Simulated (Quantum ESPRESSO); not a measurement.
# How phonons limit the conductivity of Nb

Nb, cubic, space group Im3̄m (No. 229), with a = 3.250 Å. Computed with LDA in Quantum ESPRESSO: phonons by linear response on 6 × 6 × 6 wavevectors and couplings interpolated to a 24 × 24 × 24 mesh.

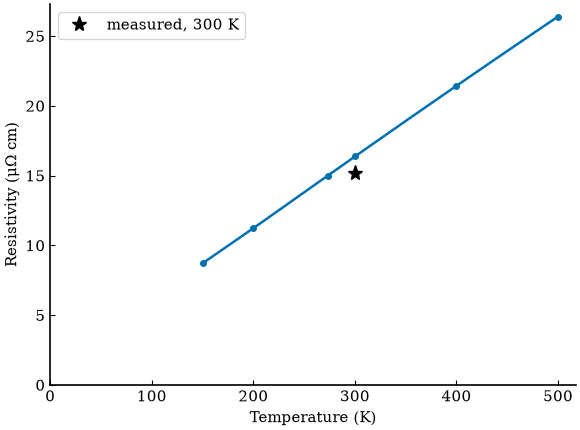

At 300 K scattering by phonons gives 16.4 μΩ cm. The measured resistivity of Nb is 15.2 μΩ cm, so the calculation is 8 % too high. Above room temperature the resistivity rises as T to the power 0.94, almost in proportion to T. Impurities, defects and surfaces, which add to the resistivity of a real sample, are left out.

Wall times in the study that this comes from, which may hold more runs than are used here (LDA, Nb, 1 atom, k-mesh 12×12×12, cutoff 1115.7 eV), all on 16 MPI ranks of Arm Neoverse V1, shared host:

| program | run | q-mesh | fine q-mesh | dense mesh | wall time |
| --- | --- | --- | --- | --- | --- |
| Quantum ESPRESSO's pw.x | SCF | – | – | – | 1.9 s |
| Quantum ESPRESSO's ph.x | phonons by linear response | 6×6×6 | – | – | 13 min |
| Quantum ESPRESSO's epw.x | resistivity from the Boltzmann equation | 6×6×6 | 12×12×12 | 24×24×24 | 12 min |

Each time is that of one step. Some steps read the files of earlier runs, which need not all be listed here.

[This study's Quantum ESPRESSO runs used version 7.5.]
